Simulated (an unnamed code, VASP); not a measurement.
## Cross-check of CaSe between VASP and the unnamed code

One calculation is typed for both programs; each brings its own data sets and cutoff. How far apart do they land?

Calculated with the unnamed code; plane waves, with VASP 6.6.1 beside it; relaxation of cell and atoms at PBEsol.

The database entry behind the starting cell differs from later determinations by our own check (0.1 to 0.3 % short, probably kX units), so it need not match the best structure at ambient conditions.

## (1) Set-up

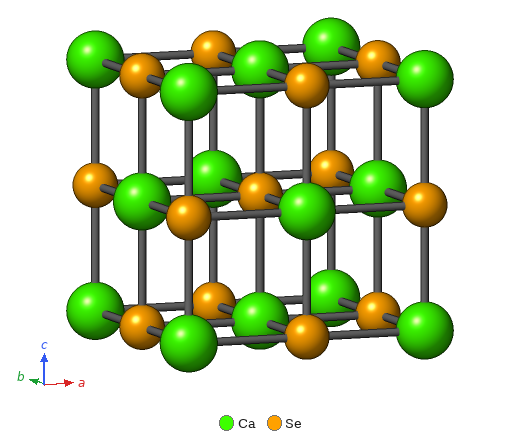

The cell as given, slightly off an axis (calcium green, selenium orange). This picture shows the conventional cell, with its axes. Some periodic images of atoms are drawn too.

Structure file:

```cif
data_structure
_symmetry_space_group_name_H-M 'Fm-3m'
_symmetry_Int_Tables_number 225
_cell_length_a 5.9120
_cell_length_b 5.9120
_cell_length_c 5.9120
_cell_angle_alpha 90.000
_cell_angle_beta 90.000
_cell_angle_gamma 90.000
_cell_volume 206.63
loop_
_atom_site_label
_atom_site_type_symbol
_atom_site_symmetry_multiplicity
_atom_site_Wyckoff_symbol
_atom_site_fract_x
_atom_site_fract_y
_atom_site_fract_z
_atom_site_occupancy
Ca1 Ca 4 a 0.00000 0.00000 0.00000 1
Se1 Se 4 b 0.50000 0.00000 0.00000 1
```

## (2) VASP: relaxation of cell and atoms, PBEsol

The relaxed volume is the usual yardstick between codes: its relative difference is about their pressure difference at one cell divided by the bulk modulus.

Lines of VASP's logs that name or quote its potential files are left out.

INCAR

```
SYSTEM = CaSe
PREC = Accurate
ENCUT = 400
EDIFF = 1E-07
NELM = 100
ISMEAR = 0
SIGMA = 0.05
LREAL = .FALSE.
ALGO = Normal
GGA = PS
NBANDS = 14
LORBIT = 11
LWAVE = .FALSE.
LCHARG = .FALSE.
KPAR = 16
IBRION = 2
NSW = 50
ISIF = 3
EDIFFG = -0.003
```

POSCAR

```
CaSe
1.0
    0.0000000000      2.9560000000      2.9560000000
    2.9560000000      0.0000000000      2.9560000000
    2.9560000000      2.9560000000      0.0000000000
Ca Se
1 1
Direct
    0.0000000000      0.0000000000      0.0000000000
    0.5000000000      0.5000000000      0.5000000000
```

KPOINTS

```
Automatic mesh
0
Gamma
10 10 10
0 0 0
```

PAW data sets: Ca_sv and Se (PBE family, release 64).

The run is started by

```console
$ mpirun -np 16 vasp_std
```

Numbers of over 12 decimals in the logs are rounded to 6 here.

Log:

```text
[banner, memory and clock lines left out]
running   16 mpi-ranks, on    1 nodes
 distrk:  each k-point on    1 cores,   16 groups
 distr:  one band on    1 cores,    1 groups

 POSCAR found type information on POSCAR CaSe
 POSCAR found :  2 types and       2 ions
|                                                                             |
|           W    W    AA    RRRRR   N    N  II  N    N   GGGG   !!!           |
|           W    W   A  A   R    R  NN   N  II  NN   N  G    G  !!!           |
|           W    W  A    A  R    R  N N  N  II  N N  N  G       !!!           |
|           W WW W  AAAAAA  RRRRR   N  N N  II  N  N N  G  GGG   !            |
|           WW  WW  A    A  R   R   N   NN  II  N   NN  G    G                |
|           W    W  A    A  R    R  N    N  II  N    N   GGGG   !!!           |
|                                                                             |
|     For optimal performance we recommend to set                             |
|       NCORE = 2 up to number-of-cores-per-socket                            |
|     NCORE specifies how many cores store one orbital (NPAR=cpu/NCORE).      |
|     This setting can greatly improve the performance of VASP for DFT.       |
|     The default, NCORE=1 might be grossly inefficient on modern             |
|     multi-core architectures or massively parallel machines. Do your        |
|     Unfortunately you need to use the default for GW and RPA                |
|     calculations (for HF NCORE is supported but not extensively tested      |
|     yet).                                                                   |
|                                                                             |

|                                                                             |
|               ----> ADVICE to this user running VASP <----                  |
|                                                                             |
|     You enforced a specific xc type in the INCAR file but a different       |
|     [... a line on the potential file left out ...]
|     I HOPE YOU KNOW WHAT YOU ARE DOING!                                     |
|                                                                             |

 LDA part: xc-table for (Slater+PW92), standard interpolation
 POSCAR, INCAR and KPOINTS ok, starting setup
 FFT: planning ... GRIDC
 FFT: planning ... GRID_SOFT
 FFT: planning ... GRID
 WAVECAR not read
 entering main loop
       N       E                     dE             d eps       ncg     rms          rms(c)
DAV:   1     0.927774402876E+02    0.92777E+02   -0.65743E+03  1316   0.866E+02
DAV:   2    -0.607989808973E+01   -0.98857E+02   -0.94349E+02  1664   0.231E+02
DAV:   3    -0.100332737488E+02   -0.39534E+01   -0.39218E+01  1826   0.445E+01
DAV:   4    -0.102197556931E+02   -0.18648E+00   -0.18635E+00  1838   0.807E+00
DAV:   5    -0.102209104788E+02   -0.11548E-02   -0.11547E-02  1732   0.737E-01    0.429E+00
DAV:   6    -0.100849254107E+02    0.13599E+00   -0.20372E-01  1562   0.242E+00    0.252E+00
DAV:   7    -0.100694865040E+02    0.15439E-01   -0.90857E-02  1762   0.194E+00    0.728E-01
DAV:   8    -0.100701255630E+02   -0.63906E-03   -0.96859E-03  1538   0.776E-01    0.803E-02
DAV:   9    -0.100702034083E+02   -0.77845E-04   -0.58498E-04  1678   0.222E-01    0.524E-02
DAV:  10    -0.100702508746E+02   -0.47466E-04   -0.93482E-05  1642   0.622E-02    0.133E-02
DAV:  11    -0.100702535790E+02   -0.27044E-05   -0.28920E-05  1550   0.529E-02    0.593E-03
DAV:  12    -0.100702531538E+02    0.42524E-06   -0.14088E-06  1566   0.908E-03    0.346E-03
DAV:  13    -0.100702527461E+02    0.40774E-06   -0.62227E-07  1598   0.577E-03    0.116E-03
DAV:  14    -0.100702527853E+02   -0.39246E-07   -0.10222E-08   724   0.808E-04
   1 F= -.10070253E+02 E0= -.10070253E+02  d E =-.100703E+02
 curvature:   0.00 expect dE= 0.000E+00 dE for cont linesearch  0.000E+00
 trial: gam= 0.00000 g(F)=  0.268E-60 g(S)=  0.656E-02 ort = 0.000E+00 (trialstep = 0.100E+01)
 search vector abs. value=  0.656E-02
 bond charge predicted
       N       E                     dE             d eps       ncg     rms          rms(c)
DAV:   1    -0.101144973470E+02   -0.44245E-01   -0.11145E+00  1646   0.990E+00    0.121E+00
DAV:   2    -0.100821756644E+02    0.32322E-01   -0.80014E-02  1610   0.258E+00    0.605E-01
DAV:   3    -0.100724156816E+02    0.97600E-02   -0.49896E-02  2342   0.174E+00    0.221E-01
DAV:   4    -0.100725616976E+02   -0.14602E-03   -0.10582E-03  1496   0.357E-01    0.120E-01
DAV:   5    -0.100729984072E+02   -0.43671E-03   -0.60351E-04  2212   0.158E-01    0.105E-02
DAV:   6    -0.100729895559E+02    0.88514E-05   -0.24695E-05  1592   0.547E-02    0.936E-03
DAV:   7    -0.100729898705E+02   -0.31460E-06   -0.13252E-06  2032   0.103E-02    0.173E-03
DAV:   8    -0.100729898552E+02    0.15217E-07   -0.32737E-07  2106   0.284E-03
   2 F= -.10072990E+02 E0= -.10072990E+02  d E =-.273707E-02
 trial-energy change:   -0.002737  1 .order   -0.002702   -0.006563    0.001159
 step:   0.8533(harm=  0.8500)  dis= 0.00000  next Energy=   -10.073075 (dE=-0.282E-02)
 bond charge predicted
       N       E                     dE             d eps       ncg     rms          rms(c)
DAV:   1    -0.100739616896E+02   -0.97182E-03   -0.24077E-02  1610   0.147E+00    0.174E-01
DAV:   2    -0.100732842219E+02    0.67747E-03   -0.17317E-03  1640   0.374E-01    0.896E-02
DAV:   3    -0.100730726941E+02    0.21153E-03   -0.11240E-03  2330   0.261E-01    0.336E-02
DAV:   4    -0.100730725245E+02    0.16956E-06   -0.25329E-05  1490   0.549E-02    0.180E-02
DAV:   5    -0.100730764604E+02   -0.39359E-05   -0.12015E-05  2266   0.248E-02    0.157E-03
DAV:   6    -0.100730767489E+02   -0.28848E-06   -0.53404E-07  1592   0.815E-03    0.121E-03
DAV:   7    -0.100730766083E+02    0.14059E-06   -0.15867E-08   802   0.132E-03    0.303E-04
DAV:   8    -0.100730765873E+02    0.20952E-07   -0.99518E-09   682   0.636E-04
   3 F= -.10073077E+02 E0= -.10073077E+02  d E =-.282380E-02
 curvature:  -0.42 expect dE=-0.161E-07 dE for cont linesearch -0.161E-07
 trial: gam= 0.00000 g(F)=  0.141E-61 g(S)=  0.378E-07 ort =-0.158E-04 (trialstep = 0.971E+00)
 search vector abs. value=  0.379E-07
 reached required accuracy - stopping structural energy minimisation
```

Parts of OUTCAR (step 2):

```text
ion  position               nearest neighbor table
   1  0.000  0.000  0.000-   2 2.96   2 2.96   2 2.96   2 2.96   2 2.96   2 2.96
   2  0.500  0.500  0.500-   1 2.96   1 2.96   1 2.96   1 2.96   1 2.96   1 2.96

  LATTYP: Found a face centered cubic cell.
 ALAT       =     5.9120000000

 Subroutine GETGRP returns: Found 48 space group operations
 (whereof 48 operations were pure point group operations)

The static configuration has the point symmetry O_h .

 Found     47 irreducible k-points:

   k-points           NKPTS =     47   k-points in BZ     NKDIM =     47   number of bands    NBANDS=     14

   dimension x,y,z NGX =    28 NGY =   28 NGZ =   28
   dimension x,y,z NGXF=    56 NGYF=   56 NGZF=   56

   ENCUT  =  400.0 eV  29.40 Ry    5.42 a.u.   6.82  6.82  6.82*2*pi/ulx,y,z

   NELECT =      16.0000    total number of electrons

 k-points in reciprocal lattice and weights: Automatic mesh
   0.00000000  0.00000000  0.00000000       0.001
   0.10000000  0.00000000  0.00000000       0.008
   0.20000000  0.00000000  0.00000000       0.008
   0.30000000  0.00000000  0.00000000       0.008
   0.40000000  0.00000000  0.00000000       0.008
   0.50000000  0.00000000  0.00000000       0.004
   0.10000000  0.10000000  0.00000000       0.006
   0.20000000  0.10000000  0.00000000       0.024
   0.30000000  0.10000000  0.00000000       0.024
[...]
-0.30000000  0.40000000  0.20000000       0.024
  -0.30000000  0.50000000  0.20000000       0.012

 average (electrostatic) potential at core
       1 -45.7870       2 -53.9802

 E-fermi :   2.7517

 k-point     1 :       0.0000    0.0000    0.0000
  band No.  band energies     occupation
    ...
      4     -18.0736      2.00000
      5      -9.4121      2.00000
      6       2.4849      2.00000
      7       2.4849      2.00000
      8       2.4849      2.00000
      9       5.7760      0.00000
     10       6.1231      0.00000
     11       6.1231      0.00000
     12       6.1231      0.00000
     13       6.7457      0.00000
    ...

 k-point     2 :       0.1000    0.0000    0.0000
  band No.  band energies     occupation
    ...
      4     -18.0745      2.00000
      5      -9.3476      2.00000
      6       1.9248      2.00000
      7       2.3135      2.00000
      8       2.3135      2.00000
      9       6.0144      0.00000
     10       6.2702      0.00000
     11       6.2702      0.00000
     12       6.5105      0.00000
     13       7.0224      0.00000
    ...

 k-point     3 :       0.2000    0.0000    0.0000
  band No.  band energies     occupation
    ...
      4     -18.0767      2.00000
      5      -9.1728      2.00000
      6       0.8955      2.00000
      7       1.9398      2.00000
      8       1.9398      2.00000
      9       6.0619      0.00000
     10       6.6388      0.00000
     11       6.6388      0.00000
     12       7.7018      0.00000
     13       7.7513      0.00000
    ...

  Total        0.0007231      0.0007231      0.0007231      0.0000000      0.0000000     -0.0000000
  in kB        0.0228494      0.0228494      0.0228494      0.0000000      0.0000000     -0.0000000
  external PRESSURE =       0.0228494 kB  Pullay stress =       0.0000000 kB

  energy-cutoff  :      400.00
  volume of cell :       50.70
      direct lattice vectors                 reciprocal lattice vectors
    -0.000000000  2.937675661  2.937675661    -0.170202588  0.170202588  0.170202588
     2.937675661  0.000000000  2.937675661     0.170202588 -0.170202588  0.170202588
     2.937675661  2.937675661 -0.000000000     0.170202588  0.170202588 -0.170202588

 POSITION                                       TOTAL-FORCE (eV/Angst)
 -----------------------------------------------------------------------------------
      0.00000      0.00000      0.00000         0.000000      0.000000      0.000000
      2.93768      2.93768      2.93768         0.000000     -0.000000     -0.000000
 -----------------------------------------------------------------------------------
    total drift:                                0.000000      0.000000      0.000000

  FREE ENERGIE OF THE ION-ELECTRON SYSTEM (eV)
  ---------------------------------------------------
  free  energy   TOTEN  =       -10.0730765873 eV

  energy  without entropy=      -10.0730765873  energy(sigma->0) =      -10.07307659

 reached required accuracy - stopping structural energy minimisation

 total charge
# of ion       s       p       d       tot
------------------------------------------
    1        2.034   5.852   0.250   8.136
    2        1.433   2.485   0.006   3.924
--------------------------------------------------
tot          3.467   8.337   0.256  12.060

[... 3 further parts left out ...]
```

CONTCAR:

```
CaSe
   1.00000000000000
    -0.0000000000000000    2.9376756606284222    2.9376756606284222
     2.9376756606284222    0.0000000000000000    2.9376756606284222
     2.9376756606284222    2.9376756606284222   -0.0000000000000000
  Ca              Se
     1     1
Direct
     0.0000000000000000    0.0000000000000000    0.0000000000000000
     0.5000000000000000    0.5000000000000000    0.5000000000000000
```

(Part 1 of 2 ends here.)

[Lines on the potential files, build, host, timing and source positions are cut from VASP's logs without a mark.]

[Logs are printed without paths, hosts, clocks, repeated set-up lines and the standing remarks that a program may print on its own settings, such as how far it seeks lower states.]

[Hosts, paths, dates, database ids (printed as entryN), source tags and the programs' standing remarks are cut or masked in the printed files.]
